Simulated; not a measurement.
**Sb: a changed input and its effect**

System: Sb (P-1, 1 atom in the cell).
Method of run A: Kohn-Sham DFT of a periodic cell, PBE, all-electron LAPW, scalar-relativistic, no spin polarisation.

The structure derives from a Materials Project entry. Text and figures count atoms from 1; the logs count them from 0 in places.

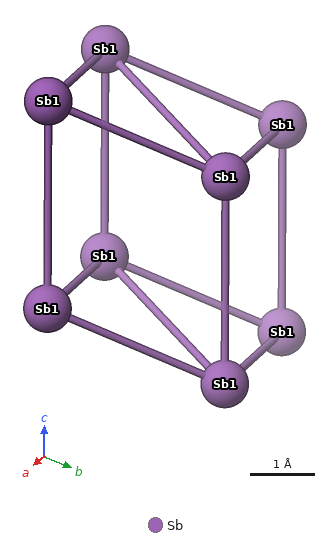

The structure as given in the input (ball-and-stick view of the cell of the calculation, set on other vectors, seen slightly off an axis; atoms are numbered from 1 in the order of the input). An atom can appear more than once, as a periodic image.

**Input, run A**
```yaml
crystal:
  lattice:
    - [0.157159, 2.400397, 2.52432]
    - [2.413867, 0.111856, 2.573947]
    - [2.35648, 2.390284, 0.166862]
  atoms:
    - { symbol: Sb, position: [-0.007742, 0.013139, -0.01071] }
kpoints:
  mp_grid: { grid: [10, 10, 10] }
scf:
  occupations: { method: fermi_dirac, width: 0.05 }
hamiltonian:
  xc: pbe
  pseudopotentials: { kind: all_electron, lapw: { basis_error: 0.001 } }
output:
  forces: true
  stress: true
  eigenvalues: true
  populations: true
```

Command:
```bash
dft run input.yaml --threads 1 --pin off --max-ram 3072MiB --backend cpu --events-out ev --progress --plain --runs-dir out
```

Hardware: 1 thread of Intel Xeon @ 2.50GHz (Skylake/Cascade Lake), 189 GiB of memory available, shared host.

**Output, shortened to warnings, some set-up lines, iterations and results (run A)**
```
Basis set: ecut = 175.6901769105619 eV, 143 PW (Γ), FFT grids on a1−a2, a1−a3, a3, exchange–correlation at level 2
Symmetry: 2 space group operations
k-points: 504 of 1000
Initial density: superposition of atomic densities (chi_scale 0.1, normalization cell)
[...]
SCF iter   1: F=—  HF=-176367.868985 eV  |F-HF|=—  |Δ(HF+E_count)|=         —  Δρ=5.39e-3  dr2=5.28e-3  ethr=2.27e-5  ⟨swp⟩=3.6  Hψ=58249  notcnv=0
SCF iter   2: F=—  HF=-176367.862355 eV  |F-HF|=—  |Δ(HF+E_count)|=   6.63e-3  Δρ=3.32e-3  dr2=2.36e-3  ethr=2.27e-5  ⟨swp⟩=2.0  Hψ=22534  notcnv=0
SCF iter   3: F=—  HF=-176367.861920 eV  |F-HF|=—  |Δ(HF+E_count)|=   4.35e-4  Δρ=1.58e-3  dr2=6.79e-4  ethr=1.03e-5  ⟨swp⟩=2.0  Hψ=22532  notcnv=0
SCF iter   4: F=—  HF=-176367.861952 eV  |F-HF|=—  |Δ(HF+E_count)|=   3.16e-5  Δρ=7.80e-4  dr2=1.93e-4  ethr=2.95e-6  ⟨swp⟩=2.0  Hψ=22531  notcnv=0
SCF iter   5: F=—  HF=-176367.862016 eV  |F-HF|=—  |Δ(HF+E_count)|=   6.44e-5  Δρ=1.35e-4  dr2=5.04e-6  ethr=2.20e-8  ⟨swp⟩=2.0  Hψ=38509  notcnv=0
SCF iter   6: F=—  HF=-176367.862017 eV  |F-HF|=—  |Δ(HF+E_count)|=   9.70e-7  Δρ=4.19e-5  dr2=4.37e-7  ethr=2.19e-8  ⟨swp⟩=2.0  Hψ=22530  notcnv=0
SCF iter   7: F=-176367.862017 eV  HF=-176367.862017 eV  |F-HF|=9.31e-10  |Δ(HF+E_count)|=   1.19e-7  Δρ=9.38e-6  dr2=3.60e-8  ethr=1.90e-9  ⟨swp⟩=2.4  Hψ=22739  notcnv=0
SCF 1 converged in 7 iterations: F = -176367.862017 eV  dr2 = 3.60e-8
SCF converged after 7 iterations
Free energy (F): -176367.862017 eV
Harris-Foulkes:  -176367.862017 eV  (|F-HF|=9.31e-10)
Internal energy: -176367.856489 eV  (E = F + TS)
E sigma→0 (E₀):  -176367.859253 eV
Entropy (-TS):   -0.005528 eV (-5.528 meV/atom)
Fermi energy:    14.951871 eV
--- Per-component energies (eV) ---
  E_band       = -850.916209
  E_kinetic    = 185872.116003
  E_xc         = -4643.843013
  E_electrostatic = -357596.129479  (all electrons and nuclei)
  E_smearing   = -0.005528  (= −TS)
  E_closure    = 0.000000  (closes the sum)
  E_atoms      = -176364.064481  (free atoms, spherical and without spin; not in F)
  Σ components = -176367.862017   (vs F -176367.862017, Δ=0.00e0)
  Basis errors (estimates in eV, not in F): energy 2.4e-4 per atom: plane waves 2.4e-4 (1.2e-4 summed), levels above the bands 2.9e-90, relativity 1.9e-8, radial functions 5.0e-6, core shells 1.5e-10; eigenvalues (radial functions only) 9.6e-5; not estimated: angular momenta, meshes, grids; target …
--- Forces (eV/Å), atoms counted from 1 ---
  atom   1  Sb     0.00000000     0.00000000     0.00000000
  max |Σ_I F_I| component: 0.00e0 eV/Å
--- Stress (GPa, compression-positive) ---
        1.787317      -1.009503      -0.073346
       -1.009503       2.298702      -0.480570
       -0.073346      -0.480570       3.964927
  P = ⅓ Tr σ = 2.6836 GPa (26.836 kbar)
--- Löwdin populations: 1 site ---
  site symbol       q [e]
     0     Sb     50.9366
  spilling = 0.001243 (of n_electrons = 51.000000)
```

The input of run B differs as follows (lines with − go, lines with + come):
```diff
-    - [0.157159, 2.400397, 2.52432]
-    - [2.413867, 0.111856, 2.573947]
-    - [2.35648, 2.390284, 0.166862]
+    - [0.17336476, 2.38853375, 2.49586923]
+    - [2.41730554, 0.06469255, 2.60454143]
+    - [2.32045339, 2.4003538, 0.1615447]
-    - { symbol: Sb, position: [-0.007742, 0.013139, -0.01071] }
+    - { symbol: Sb, position: [0.0, 0.0, 0.0] }
```

Predict how the results change.

With the same functional and potentials, run B lies 4.1 meV per atom lower. The number of SCF iterations is the same. The plane waves at Γ go from 143 to 149.

**Output, shortened to warnings, some set-up lines, iterations and results (run B)**
```
Basis set: ecut = 182.2950234121185 eV, 149 PW (Γ), FFT grids on a1−a3, −a1+a2, a3, exchange–correlation at level 2
Symmetry: 2 space group operations
k-points: 504 of 1000
Initial density: superposition of atomic densities (chi_scale 0.1, normalization cell)
[...]
SCF iter   1: F=—  HF=-176367.873067 eV  |F-HF|=—  |Δ(HF+E_count)|=         —  Δρ=5.74e-3  dr2=6.23e-3  ethr=2.68e-5  ⟨swp⟩=3.5  Hψ=57955  notcnv=0
SCF iter   2: F=—  HF=-176367.866442 eV  |F-HF|=—  |Δ(HF+E_count)|=   6.63e-3  Δρ=3.55e-3  dr2=2.79e-3  ethr=2.68e-5  ⟨swp⟩=2.0  Hψ=22516  notcnv=0
SCF iter   3: F=—  HF=-176367.865971 eV  |F-HF|=—  |Δ(HF+E_count)|=   4.71e-4  Δρ=1.68e-3  dr2=7.86e-4  ethr=1.21e-5  ⟨swp⟩=2.0  Hψ=22516  notcnv=0
SCF iter   4: F=—  HF=-176367.865999 eV  |F-HF|=—  |Δ(HF+E_count)|=   2.85e-5  Δρ=8.11e-4  dr2=2.13e-4  ethr=3.42e-6  ⟨swp⟩=2.0  Hψ=22517  notcnv=0
SCF iter   5: F=—  HF=-176367.866069 eV  |F-HF|=—  |Δ(HF+E_count)|=   6.95e-5  Δρ=1.40e-4  dr2=5.31e-6  ethr=2.31e-8  ⟨swp⟩=2.0  Hψ=38480  notcnv=0
SCF iter   6: F=—  HF=-176367.866069 eV  |F-HF|=—  |Δ(HF+E_count)|=   8.80e-7  Δρ=4.44e-5  dr2=5.23e-7  ethr=2.31e-8  ⟨swp⟩=2.0  Hψ=22516  notcnv=0
SCF iter   7: F=-176367.866070 eV  HF=-176367.866070 eV  |F-HF|=1.75e-9  |Δ(HF+E_count)|=   1.05e-7  Δρ=1.00e-5  dr2=4.25e-8  ethr=2.27e-9  ⟨swp⟩=2.1  Hψ=22570  notcnv=0
SCF 1 converged in 7 iterations: F = -176367.866070 eV  dr2 = 4.25e-8
SCF converged after 7 iterations
Free energy (F): -176367.866070 eV
Harris-Foulkes:  -176367.866070 eV  (|F-HF|=1.75e-9)
Internal energy: -176367.860479 eV  (E = F + TS)
E sigma→0 (E₀):  -176367.863274 eV
Entropy (-TS):   -0.005591 eV (-5.591 meV/atom)
Fermi energy:    14.917689 eV
--- Per-component energies (eV) ---
  E_band       = -850.954096
  E_kinetic    = 185872.131485
  E_xc         = -4643.851262
  E_electrostatic = -357596.140701  (all electrons and nuclei)
  E_smearing   = -0.005591  (= −TS)
  E_closure    = 0.000000  (closes the sum)
  E_atoms      = -176364.064481  (free atoms, spherical and without spin; not in F)
  Σ components = -176367.866070   (vs F -176367.866070, Δ=0.00e0)
  Basis errors (estimates in eV, not in F): energy 2.5e-4 per atom: plane waves 2.5e-4 (1.3e-4 summed), levels above the bands 5.0e-88, relativity 1.6e-8, radial functions 3.4e-6, core shells 2.1e-10; eigenvalues (radial functions only) 8.4e-5; not estimated: angular momenta, meshes, grids; target …
--- Forces (eV/Å), atoms counted from 1 ---
  atom   1  Sb     0.00000000     0.00000000     0.00000000
  max |Σ_I F_I| component: 0.00e0 eV/Å
--- Stress (GPa, compression-positive) ---
        1.988031      -0.828203      -0.678423
       -0.828203       2.202710      -0.493603
       -0.678423      -0.493603       3.954346
  P = ⅓ Tr σ = 2.7150 GPa (27.150 kbar)
--- Löwdin populations: 1 site ---
  site symbol       q [e]
     0     Sb     50.9367
  spilling = 0.001240 (of n_electrons = 51.000000)
```

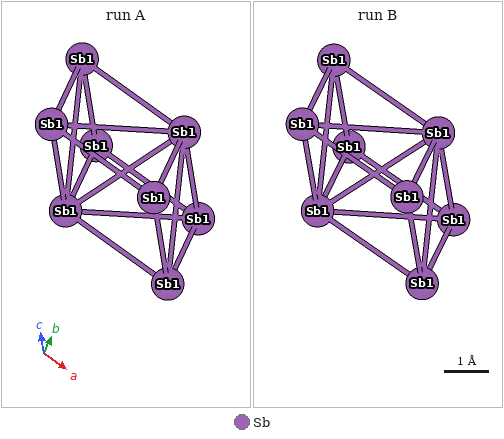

The two input geometries at one scale (ball-and-stick view of the cell of the calculation, set on other vectors, seen at an oblique angle). No atom moves by more than 0.005 Å relative to the cell. The drawn cell changes at constant volume: a 3.214 → 3.232 Å (+0.6 %), b 3.224 → 3.172 Å (−1.6 %), c 3.361 → 3.342 Å (−0.5 %), α 116.1° → 115.9°, β 90.8° → 91.9°, γ 118.0° → 116.3°. Among the contacts that change: Sb1–Sb1 3.315 → 3.381 Å.

**The two runs side by side**

```tsv
quantity	run A	run B
outcome	converged	converged
free energy per atom (eV)	−176367.8620	−176367.8661
energy per atom, smearing taken to zero (eV)	−176367.8593	−176367.8633
gap on the mesh (eV)	0.00	0.00
pressure (GPa)	2.68	2.72
largest force (eV/Å)	0.000	0.000
SCF iterations	7	7
irreducible k-points	504	504
plane waves at Γ	143	149
wall time (shared host)	70 s	61 s
```
